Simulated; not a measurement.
# LiO: magnetic order and moments, part 2 of 2

Aim, for LiO: find which magnetic order is lowest.

unnamed code; DFT PBE, scalar-relativistic, plane waves, PAW for the base; runs at other levels say so in their headings and inputs. Earlier steps stand in the parts before.

### 4 Start: ferromagnetic, doubled cell, with HSE06

The input, input.yaml:

```yaml
crystal:
  lattice:
    - [2.538121, 0.0, 0.0]
    - [0.0, 2.538121, 0.0]
    - [0.0, 0.0, 5.076242]
  atoms:
    - { symbol: Li, position: [0.5, 0.5, 0.25] }
    - { symbol: O, position: [0.0, 0.0, 0.0], spin: 1.0 }
    - { symbol: Li, position: [0.5, 0.5, 0.75] }
    - { symbol: O, position: [0.0, 0.0, 0.5], spin: 1.0 }
basis:
  ecutwfc: 420
kpoints:
  mp_grid: { grid: [8, 8, 4] }
hamiltonian:
  xc: hse06
scf:
  occupations: { method: gaussian, width: 0.05 }
  lower_state_search: "off"
output:
  forces: true
  stress: true
  eigenvalues: true
  populations: true
magnetization:
  spin_polarized: true
```

Launch:

```sh
> dft run input.yaml --threads 1 --pin off --max-ram 2560MiB --backend cpu --events-out ev --progress --plain --runs-dir out
```

Standard output:

```text
Warning: output.stress: scf.convergence.dr2_threshold = 1e-7 eV (the SCF's general default) is looser than the 4e-10 eV advised for a printed stress (1e-10 eV for each atom of the cell: 4). What an SCF threshold leaves in a stress goes as its square root, and in the free energy as the threshold itself, and one threshold admits the most on a small cell: of the crystals measured, under no hybrid functional and no lock of the moments, on runs that ended without the residual-converged pass, on stresses that held no estimate of that error, the worst erred by over 100 MPa in a component at 1e-7 eV an atom and by under 5 at 1e-10. Set scf.convergence.dr2_threshold to 4e-10 eV or tighter. The threshold is an SCF's pass mark: one that does not reach it within its budget of iterations ends unconverged, or closes short of it on a stop that the run arms, and scf.convergence.dr2_threshold's page says what that costs each kind of run
Warning: output.stress: scf.exx.energy_threshold = 1e-6 eV is looser than the 4e-8 eV advised for a stress under a hybrid functional (1e-8 eV for each atom of the cell: 4). Every SCF of the exchange loop can meet its threshold on dr2 while the loop round them stops early: no threshold on dr2 bounds what that leaves in the stress. Set scf.exx.energy_threshold to 4e-8 eV or tighter. The threshold is the loop's pass mark: a loop that does not reach it within its budget of cycles ends unconverged, and scf.exx.energy_threshold's page has the law
Warning: RAYON_NUM_THREADS=1 ignored (pool sized by the plan → 1); use --threads N
Engine: dft, aarch64-unknown-linux-gnu
Pseudopotentials: kind: paw
Pseudopotential: Li, paw, valence charge 3, recommended cutoff 420 eV (normal), Li.paw
Pseudopotential: O, paw, valence charge 6, recommended cutoff 420 eV (normal), O.paw
Functional definition: HSE06
  parameter a = 0.25
  parameter omega = 0.11/bohr
  exchange = pbe_x - a*pbe_x_sr(omega) + a*exact_x_sr(omega)
  correlation = pbe_c
Crystal: 4 atoms, lattice volume = 32.701 Å³
Basis set: ecut = 420 eV, 625 PW (Γ), exchange–correlation on 36×36×72 points (8 copies of the dense FFT grid, shifted against one another)
Bands: 14, of which v1, the nominal top of the filled ones, is band 9 counted from 1 (8 counted from 0)
Symmetry: 32 space group operations
Space group: Pm-3m (ITA 221), of the structure as read, at distance tolerance 3.2e-5 Å
Magnetic group: BNS 221.92 (UNI 1594), of the structure as read, at distance tolerance 3.2e-5 Å
k-points: 45 of 256
Non-local potential: Li, projectors of the file, l = 0: 3, l = 1: 2, l = 2: 1
Non-local potential: O, projectors of the file, l = 0: 2, l = 1: 2, l = 2: 1
PAW form: soft (Blöchl's): semilocal exchange-correlation on the pseudo side does not see the compensation charge
PAW frozen core: O, regenerated for the run's functional, and the local potential with it (the file was generated under x = pbe(κ = 0.804, μ = 0.2195149727645171), c = pbe(β = 0.06672455060314922))
PAW one-centre angular grid: Li, 110 points (default); XC on 96 Gauss nodes
PAW one-centre angular grid: O, 110 points (default); XC on 96 Gauss nodes
Initial density: superposition of atomic densities (chi_scale 0.1, normalization cell, long waves kept (reshape's long-wave potential 0.00 eV rms))
Starting moments: Σ|m| = 2 μB on 2 of 4 sites
Initial wavefunctions: pseudopotential atomic-orbital guess
Functional: x = pbe(κ = 0.804, μ = 0.2195149727645171), c = pbe(β = 0.06672455060314922), warm-up for x = pbe(κ = 0.804, μ = 0.2195149727645171) + 0.25 (exact − pbe) at short range (hse, ω = 0.20786987370883472 Å⁻¹), c = pbe(β = 0.06672455060314922); HSE06 as pw.x's `hse` composes it (authors' and Libxc's form: `xc: wpbeh`)
iter 1 solved again at ethr=1.75e-3 eV; its pass at ethr=1.00e-1 eV (dr2=3.14e-1 eV) is discarded
SCF iter   1: F=—  HF=-1543.258263 eV  |F-HF|=—  |Δ(HF+E_count)|=         —  Δρ=2.67e-2 (↑1.93e-2 ↓2.67e-2)  dr2=3.20e-1  dr2_m=3.03e-2  M=1.927 μB ∫|m|=1.951 μB  β_m=1.00  ethr=1.75e-3  ⟨swp⟩=3.9  Hψ=6811  notcnv=0
preconditioner: auto → none  [metal: Δε(μ)=0.000 eV  Ē_g=15.569 eV  σ=0.050 eV  W_gap=0.00  n_scr=2 (ndim 8)  ℏωp=24.3 eV  f_vac=0.000  D(μ)=2.80/eV (n_scr^D=38)  sad-step TF]
SCF iter   2: F=—  HF=-1543.241394 eV  |F-HF|=—  |Δ(HF+E_count)|=   1.69e-2  Δρ=1.71e-2 (↑1.49e-2 ↓1.71e-2)  dr2=1.62e-1  dr2_m=8.83e-3  M=1.991 μB ∫|m|=2.036 μB  β_m=1.00  ethr=1.75e-3  ⟨swp⟩=2.4  Hψ=2566  notcnv=0  defer=6
iter 3 solved again at ethr=8.37e-5 eV; its pass at ethr=9.02e-4 eV (dr2=1.51e-2 eV) is discarded
SCF iter   3: F=—  HF=-1543.247432 eV  |F-HF|=—  |Δ(HF+E_count)|=   6.04e-3  Δρ=5.03e-3 (↑5.03e-3 ↓3.93e-3)  dr2=1.50e-2  dr2_m=6.80e-4  M=2.000 μB ∫|m|=2.052 μB  β_m=1.00  ethr=8.37e-5  ⟨swp⟩=2.3  Hψ=5258  notcnv=0  defer=9
SCF iter   4: F=—  HF=-1543.259144 eV  |F-HF|=—  |Δ(HF+E_count)|=   1.17e-2  Δρ=1.25e-3 (↑1.25e-3 ↓9.56e-4)  dr2=4.74e-4  dr2_m=4.10e-5  M=2.000 μB ∫|m|=2.054 μB  β_m=1.00  ethr=8.34e-5  ⟨swp⟩=3.1  Hψ=2964  notcnv=0  defer=3
SCF iter   5: F=—  HF=-1543.266393 eV  |F-HF|=—  |Δ(HF+E_count)|=   7.25e-3  Δρ=6.62e-4 (↑6.62e-4 ↓6.27e-4)  dr2=1.17e-4  dr2_m=1.36e-5  M=2.000 μB ∫|m|=2.056 μB  β_m=0.30  ethr=2.63e-6  ⟨swp⟩=3.2  Hψ=2652  notcnv=0  defer=3
Mixer restart at iter 5: flushing history
spin-set hold released at iteration 5 (site moments contracting): the magnetisation degrees of freedom join the quasi-Newton model from the next iteration; the mixer history was flushed
SCF iter   6: F=—  HF=-1543.270316 eV  |F-HF|=—  |Δ(HF+E_count)|=   3.92e-3  Δρ=5.17e-4 (↑5.17e-4 ↓4.74e-4)  dr2=5.96e-5  dr2_m=1.78e-5  M=2.000 μB ∫|m|=2.057 μB  β_m=0.65  ethr=6.49e-7  ⟨swp⟩=3.1  Hψ=2695  notcnv=0  defer=3
SCF iter   7: F=—  HF=-1543.274262 eV  |F-HF|=—  |Δ(HF+E_count)|=   3.95e-3  Δρ=1.61e-4 (↑1.36e-4 ↓1.61e-4)  dr2=3.07e-7  dr2_m=6.54e-6  M=2.000 μB ∫|m|=2.060 μB  β_m=0.82  ethr=3.31e-7  ⟨swp⟩=3.9  Hψ=3440  notcnv=0  defer=4
SCF iter   8: F=—  HF=-1543.274266 eV  |F-HF|=—  |Δ(HF+E_count)|=   3.88e-6  Δρ=6.93e-5 (↑6.93e-5 ↓3.14e-5)  dr2=3.07e-7  dr2_m=7.59e-7  M=2.000 μB ∫|m|=2.060 μB  β_m=0.91  ethr=1.71e-9  ⟨swp⟩=3.5  Hψ=3134  notcnv=0  defer=1
SCF iter   9: F=—  HF=-1543.274267 eV  |F-HF|=—  |Δ(HF+E_count)|=   7.13e-7  Δρ=3.79e-5 (↑3.36e-5 ↓3.79e-5)  dr2=1.15e-6  dr2_m=1.93e-9  M=2.000 μB ∫|m|=2.060 μB  β_m=0.68  ethr=1.70e-9  ⟨swp⟩=3.8  Hψ=2911  notcnv=0  defer=1
SCF iter  10: F=—  HF=-1543.274266 eV  |F-HF|=—  |Δ(HF+E_count)|=   3.89e-7  Δρ=1.76e-6 (↑1.76e-6 ↓1.15e-6)  dr2=2.41e-10  dr2_m=5.61e-10  M=2.000 μB ∫|m|=2.060 μB  β_m=0.77  ethr=1.70e-9  ⟨swp⟩=3.7  Hψ=2805  notcnv=0
SCF iter  11: F=-1543.274266 eV  HF=-1543.274266 eV  |F-HF|=1.52e-11  |Δ(HF+E_count)|=  6.05e-10  Δρ=1.54e-7 (↑1.54e-7 ↓1.44e-7)  dr2=4.93e-12  dr2_m=4.11e-12  M=2.000 μB ∫|m|=2.060 μB  ethr=1.34e-12  ⟨swp⟩=4.0  Hψ=3232  notcnv=0
SCF 1 converged in 11 iterations: F = -1543.274266 eV  dr2 = 4.93e-12
Initial density: handed on by an earlier stage of this run
Starting moments: Σ|m| = 2 μB on 2 of 4 sites; this step starts from the density that it was given
Initial wavefunctions: those handed on with the density
Functional: x = pbe(κ = 0.804, μ = 0.2195149727645171) + 0.25 (exact − pbe) at short range (hse, ω = 0.20786987370883472 Å⁻¹), c = pbe(β = 0.06672455060314922); HSE06 as pw.x's `hse` composes it (authors' and Libxc's form: `xc: wpbeh`)
Exchange kernel: α = 0.2500, screened, ω = 0.2079 Å⁻¹, Wigner–Seitz truncation, v(0) = 1045.5803 eV·Å³, q-mesh 8×8×4, nearest image of the exchange supercell L = 20.30 Å, pair-density grid 15×15×24, without the augmentation charges, whose exchange is taken in its separable form by FFT convolution over the k-point mesh (sized by the pseudopotential files, 18×18×36 at the most), smooth part of the exact exchange by density-matrix convolution
Frozen-core exchange: fock
iter 1 solved again at ethr=5.18e-5 eV; its pass at ethr=1.00e-1 eV (dr2=9.32e-3 eV) is discarded
SCF iter   1: F=—  HF=-1542.042929 eV  |F-HF|=—  |Δ(HF+E_count)|=         —  Δρ=9.10e-3 (↑3.36e-3 ↓9.10e-3)  dr2=1.08e-2  dr2_m=7.92e-3  M=2.000 μB ∫|m|=2.162 μB  β_m=0.30  ethr=5.18e-5  ⟨swp⟩=4.6  Hψ=6456  notcnv=0
preconditioner: auto → none  [insulator: Δε(μ)=0.129 eV  Ē_g=18.382 eV  σ=0.050 eV  W_gap=0.77  n_scr=2 (ndim 8)  ℏωp=24.3 eV  f_vac=0.000  D(μ)=1.53/eV (n_scr^D=16)]
SCF iter   2: F=—  HF=-1542.048669 eV  |F-HF|=—  |Δ(HF+E_count)|=   5.74e-3  Δρ=5.97e-3 (↑3.36e-3 ↓5.97e-3)  dr2=2.46e-3  dr2_m=5.55e-3  M=2.000 μB ∫|m|=2.173 μB  β_m=0.54  ethr=5.18e-5  ⟨swp⟩=2.5  Hψ=2461  notcnv=0  defer=1
SCF iter   3: F=—  HF=-1542.052194 eV  |F-HF|=—  |Δ(HF+E_count)|=   3.52e-3  Δρ=2.30e-3 (↑1.84e-3 ↓2.30e-3)  dr2=1.48e-4  dr2_m=1.26e-3  M=2.000 μB ∫|m|=2.198 μB  β_m=0.71  ethr=1.08e-5  ⟨swp⟩=3.5  Hψ=3014  notcnv=0  defer=2
SCF iter   4: F=—  HF=-1542.053363 eV  |F-HF|=—  |Δ(HF+E_count)|=   1.17e-3  Δρ=3.37e-4 (↑3.37e-4 ↓2.12e-4)  dr2=1.81e-5  dr2_m=1.56e-5  M=2.000 μB ∫|m|=2.218 μB  β_m=0.85  ethr=3.02e-7  ⟨swp⟩=4.3  Hψ=3625  notcnv=0
SCF iter   5: F=-1542.053366 eV  HF=-1542.053366 eV  |F-HF|=1.41e-7  |Δ(HF+E_count)|=   3.70e-6  Δρ=2.28e-5 (↑8.33e-6 ↓2.28e-5)  dr2=2.15e-7  dr2_m=2.72e-8  M=2.000 μB ∫|m|=2.220 μB  ethr=9.18e-8  ⟨swp⟩=3.6  Hψ=3035  notcnv=0  defer=2
SCF 2 stopped early in 5 iterations: F = -1542.053366 eV  dr2 = 2.15e-7
hybrid outer 1: dexx = +1.373e-2 eV, tail = 2.71e-5 eV
Exchange kernel: α = 0.2500, screened, ω = 0.2079 Å⁻¹, Wigner–Seitz truncation, v(0) = 1045.5803 eV·Å³, q-mesh 8×8×4, nearest image of the exchange supercell L = 20.30 Å, pair-density grid 15×15×24, without the augmentation charges, whose exchange is taken in its separable form by FFT convolution over the k-point mesh (sized by the pseudopotential files, 18×18×36 at the most), smooth part of the exact exchange by density-matrix convolution
Frozen-core exchange: fock
SCF iter   1: F=—  HF=-1542.053530 eV  |F-HF|=—  |Δ(HF+E_count)|=         —  Δρ=3.72e-5 (↑2.99e-5 ↓3.72e-5)  dr2=1.09e-7  dr2_m=2.53e-7  M=2.000 μB ∫|m|=2.220 μB  β_m=0.30  ethr=7.54e-7  ⟨swp⟩=4.2  Hψ=3341  notcnv=0
preconditioner: auto → none  [insulator: Δε(μ)=0.128 eV  Ē_g=18.462 eV  σ=0.050 eV  W_gap=0.76  n_scr=2 (ndim 8)  ℏωp=24.3 eV  f_vac=0.000  D(μ)=1.53/eV (n_scr^D=16)]
SCF iter   2: F=—  HF=-1542.053530 eV  |F-HF|=—  |Δ(HF+E_count)|=   4.75e-7  Δρ=2.71e-5 (↑2.36e-5 ↓2.71e-5)  dr2=2.60e-8  dr2_m=1.70e-7  M=2.000 μB ∫|m|=2.220 μB  β_m=0.57  ethr=5.55e-10  ⟨swp⟩=3.8  Hψ=3435  notcnv=0  defer=10
SCF iter   3: F=—  HF=-1542.053530 eV  |F-HF|=—  |Δ(HF+E_count)|=   1.96e-7  Δρ=8.23e-6 (↑4.60e-6 ↓8.23e-6)  dr2=3.95e-9  dr2_m=1.07e-8  M=2.000 μB ∫|m|=2.220 μB  β_m=0.61  ethr=1.42e-10  ⟨swp⟩=3.7  Hψ=3098  notcnv=0  defer=13
SCF iter   4: F=-1542.053530 eV  HF=-1542.053530 eV  |F-HF|=2.41e-10  |Δ(HF+E_count)|=   8.79e-9  Δρ=1.11e-6 (↑1.01e-6 ↓1.11e-6)  dr2=4.75e-10  dr2_m=1.85e-10  M=2.000 μB ∫|m|=2.220 μB  ethr=2.03e-11  ⟨swp⟩=3.6  Hψ=3270  notcnv=0  defer=25
SCF 3 converged in 4 iterations: F = -1542.053530 eV  dr2 = 4.75e-10
  Residual-converged pass: ⟨swp⟩=2.0  Hψ=1762  notcnv=0  max |occ|·‖R‖ = 2.4e-6 eV (tolerance 2.4e-6 eV)  dr2=4.79e-10  dr2_m=1.85e-10  dr2_onsite=2.43e-10  max |Δocc| = 5.5e-13
hybrid outer 2: dexx = +3.037e-7 eV, tail = 1.70e-8 eV, Δε = 4.86e-3 eV (about 1.29e-4 eV left of the loop's levels)
this state was not tested for a lower state beside it, because the functional holds exact exchange (a hybrid, or Hartree-Fock), whose exchange loop this test does not read (fock_operator); the stability check (scf.self_checks: high) cannot read this state: a pseudopotential is PAW: the check reads norm-conserving sets alone
hybrid SCF converged: 2 outer / 9 inner (+11 warm-up), last move |dexx| = 3.04e-7 eV, tail = 1.70e-8 eV
Magnetization: 2.0000 μB (10.0000 up, 8.0000 down)
Absolute magnetization: 2.2197 μB (∫|ρ↑−ρ↓|, with the PAW one-centre terms)
Spin contamination: 0.0311 ħ² per cell (⟨S²⟩ above its minimum at these occupations)
Per-site moments (μB) at R_I (Å): [(-0.021088338521032406, 0.9067068713499897), (1.0254040103717232, 0.9067068713499897), (-0.021088338521032406, 0.9067068713499897), (1.0254040103717232, 0.9067068713499897)]
Free energy (F): -1542.053530 eV
Frozen-core exchange: fock
Harris-Foulkes:  -1542.053530 eV  (|F-HF|=2.41e-10)
Internal energy: -1542.051619 eV  (E = F + TS)
E sigma→0 (E₀):  -1542.052575 eV
Entropy (-TS):   -0.001911 eV (-0.478 meV/atom)
Fermi energy:    3.771278 eV
--- Per-component energies (eV) ---
  E_band       = -233.776690
  E_kinetic    = 389.537697
  E_local      = -794.063980  (includes V_loc(G=0)·N_el)
  E_nonlocal   = 29.202021
  E_hartree    = 245.385432
  E_xc         = -135.376778
  E_vxc        = -171.335223  (∫ρ·V_xc dr)
  E_exx        = -59.974854  (= α·E_x^exact, valence–valence)
  E_paw        = -328.560569  (= ΣΔE_a)
  E_vpaw       = -57.943668  (= ΣTr[D̂ρ^β])
  E_aug_tail   = 0.004589  (compensation charges beyond the density's cutoff)
  E_ewald      = -888.151855
  E_core_change = -0.053320  (= ΣΔE_core)
  E_smearing   = -0.001911  (= −TS)
  E_closure    = -0.000000  (closes the sum)
  Σ components = -1542.053530   (vs F -1542.053530, Δ=0.00e0)
--- Forces (eV/Å), atoms counted from 1 ---
  atom   1  Li     0.00000000     0.00000000     0.00000000
  atom   2  O     -0.00000000     0.00000000     0.00000000
  atom   3  Li     0.00000000     0.00000000     0.00000000
  atom   4  O     -0.00000000    -0.00000000     0.00000000
  max |Σ_I F_I| component: 8.38e-31 eV/Å
--- Stress (GPa, compression-positive) ---
       -4.777270       0.000000       0.000000
        0.000000      -4.777270       0.000000
        0.000000       0.000000      -4.795848
  P = ⅓ Tr σ = -4.7835 GPa (-47.835 kbar)
--- Band table (eV; the first three rows and the last of 90) ---
  k-point 0 ↑: bands = ["-43.4691", "-43.4151", "-17.8773", "-17.0633", "-3.0481", "0.8874", "0.8878", "0.8878", "1.4394", "1.4394", "12.6339", "13.6082", "18.8017", "21.3768"]
  k-point 1 ↑: bands = ["-43.4612", "-43.4231", "-17.7701", "-17.1963", "-2.5434", "0.2063", "0.9640", "0.9640", "1.3544", "1.3544", "12.9578", "13.6100", "18.8875", "20.3986"]
  k-point 2 ↑: bands = ["-43.4422", "-43.4422", "-17.4959", "-17.4959", "-1.2511", "-1.2511", "1.1555", "1.1555", "1.1555", "1.1555", "13.4435", "13.4435", "19.3327", "19.3327"]
  k-point 44 ↓: bands = ["-43.3963", "-43.3963", "-13.0395", "-13.0395", "0.3844", "0.3844", "0.3844", "0.3844", "3.4061", "3.4061", "14.7812", "14.7812", "16.2858", "16.2858"]
--- Löwdin populations: 4 sites ---
  site symbol       q [e]    m [muB]
     0     Li      2.2533    -0.0386
     1      O      6.6841     1.0657
     2     Li      2.2533    -0.0386
     3      O      6.6841     1.0657
  spilling = 0.006958 (of n_electrons = 18.000000)
```

Wall time 67 s (1 thread of Arm Neoverse V1, shared host); peak memory 1.1 GiB.

Read-out: -385.5131 eV/atom at zero smearing, pressure -4.78 GPa and no gap on the mesh. Site moments in spheres: O +1.03 (×2) μB; cell moment 2.00 μB. The log warns that the count of filled bands differs between k-points; that the state wasn't tested for a lower one.

### 5 Magnetic start with HSE06: antiferromagnetic, doubled cell, propagation vector (0, 0, 1/2)

Changes to input.yaml since step 4:

```diff
@@ -9,3 +9,3 @@
     - { symbol: Li, position: [0.5, 0.5, 0.75] }
-    - { symbol: O, position: [0.0, 0.0, 0.5], spin: 1.0 }
+    - { symbol: O, position: [0.0, 0.0, 0.5], spin: -1.0 }
 basis:
```

Launch:

```sh
> dft run input.yaml --threads 1 --pin off --max-ram 2560MiB --backend cpu --events-out ev --progress --plain --runs-dir out
```

Standard output (excerpt; [...] marks lines left out):

```text
Warning: output.stress: scf.convergence.dr2_threshold = 1e-7 eV (the SCF's general default) is looser than the 4e-10 eV advised for a printed stress (1e-10 eV for each atom of the cell: 4). What an SCF threshold leaves in a stress goes as its square root, and in the free energy as the [...]
Warning: output.stress: scf.exx.energy_threshold = 1e-6 eV is looser than the 4e-8 eV advised for a stress under a hybrid functional (1e-8 eV for each atom of the cell: 4). Every SCF of the exchange loop can meet its threshold on dr2 while the loop round them stops early: no threshold on [...]
Warning: RAYON_NUM_THREADS=1 ignored (pool sized by the plan → 1); use --threads N
[...]
Pseudopotentials: kind: paw
Pseudopotential: Li, paw, valence charge 3, recommended cutoff 420 eV (normal), Li.paw
Pseudopotential: O, paw, valence charge 6, recommended cutoff 420 eV (normal), O.paw
Functional definition: HSE06
[...]
Crystal: 4 atoms, lattice volume = 32.701 Å³
Basis set: ecut = 420 eV, 625 PW (Γ), exchange–correlation on 36×36×72 points (8 copies of the dense FFT grid, shifted against one another)
[...]
Per-site moments (μB) at R_I (Å): [(-1.1100171609203891e-6, 0.9067068713499897), (0.8324573803076717, 0.9067068713499897), (-1.1100171608584435e-6, 0.9067068713499897), (-0.8323805056885943, 0.9067068713499897)]
Free energy (F): -1541.766500 eV
Frozen-core exchange: fock
[...]
E sigma→0 (E₀):  -1541.766044 eV
Entropy (-TS):   -0.000912 eV (-0.228 meV/atom)
Fermi energy:    3.016108 eV
[...]
--- Forces (eV/Å), atoms counted from 1 ---
  atom   1  Li     0.00000000     0.00000000     0.00006374
  atom   2  O     -0.00000000     0.00000000     0.00000000
  atom   3  Li     0.00000000     0.00000000    -0.00006374
  atom   4  O     -0.00000000     0.00000000     0.00000000
[...]
--- Stress (GPa, compression-positive) ---
      -10.179021       0.000000       0.000000
        0.000000     -10.179021       0.000000
        0.000000       0.000000       4.781561
  P = ⅓ Tr σ = -5.1922 GPa (-51.922 kbar)
--- Band table (eV; the first three rows and the last of 90) ---
  k-point 0 ↑: bands = ["-43.4959", "-43.4420", "-17.3880", "-15.3373", "-2.1484", "1.1204", "1.1204", "2.4184", "5.0853", "5.0853", "12.8003", "13.7010", "19.3452", "21.3054"]
[...]
--- Löwdin populations: 4 sites ---
  site symbol       q [e]    m [muB]
     0     Li      2.2513    -0.0000
     1      O      6.6871     0.8750
     2     Li      2.2513    -0.0000
     3      O      6.6871    -0.8750
  spilling = 0.006840 (of n_electrons = 18.000000)
```

Wall time 93 s (1 thread of Arm Neoverse V1, shared host); peak memory 1.2 GiB.

Result: -385.4415 eV/atom at zero smearing, pressure -5.19 GPa and no gap on the mesh. Site moments in spheres: O +0.83, O -0.83 μB; cell moment 0.00 μB. The log warns that the count of filled bands differs between k-points; that the state wasn't tested for a lower one.

### 6 The magnetic starts in order of energy with HSE06

All runs keep the base geometry. A propagation vector, in units of the reciprocal vectors, doubles the cell. Where the doubled cell's mesh is not equivalent to the base mesh, its energy counts from a parallel run in the same cell. Energies are extrapolated to zero smearing. The moments by site are integrated in spheres around the atoms, sized by the neighbour distance.

| start | ends | energy above the lowest (meV/atom) | site moments (μB) | gap on the mesh (eV) | pressure (GPa) | CPU time |
| --- | --- | --- | --- | --- | --- | --- |
| ferromagnetic | ferromagnetic | 0.00 | O +1.02 | metal | -4.8 | 38 s |
| antiferromagnetic, doubled cell, propagation vector (0, 0, 1/2) | antiferromagnetic | 71.6 | O +0.83, O -0.83 | metal | -5.2 | 93 s |

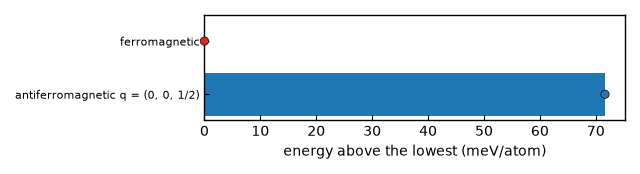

Energy of the state reached from each start; grey ends non-magnetic, red ferromagnetic, blue antiferromagnetic, green ferrimagnetic.

### 7 What came out

This closing draws on all 2 parts.

| quantity | value |
| --- | --- |
| lowest state with HSE06 | ferromagnetic; moments O +1.02 μB; metal |

What this shows: The lowest state with HSE06 is ferromagnetic, with site moments O +1.02 μB; the best antiferromagnetic state lies 71.6 meV/atom higher. The states are those that the runs reached from these starts; a lower one can exist. The magnetic state reached may not be the lowest one.
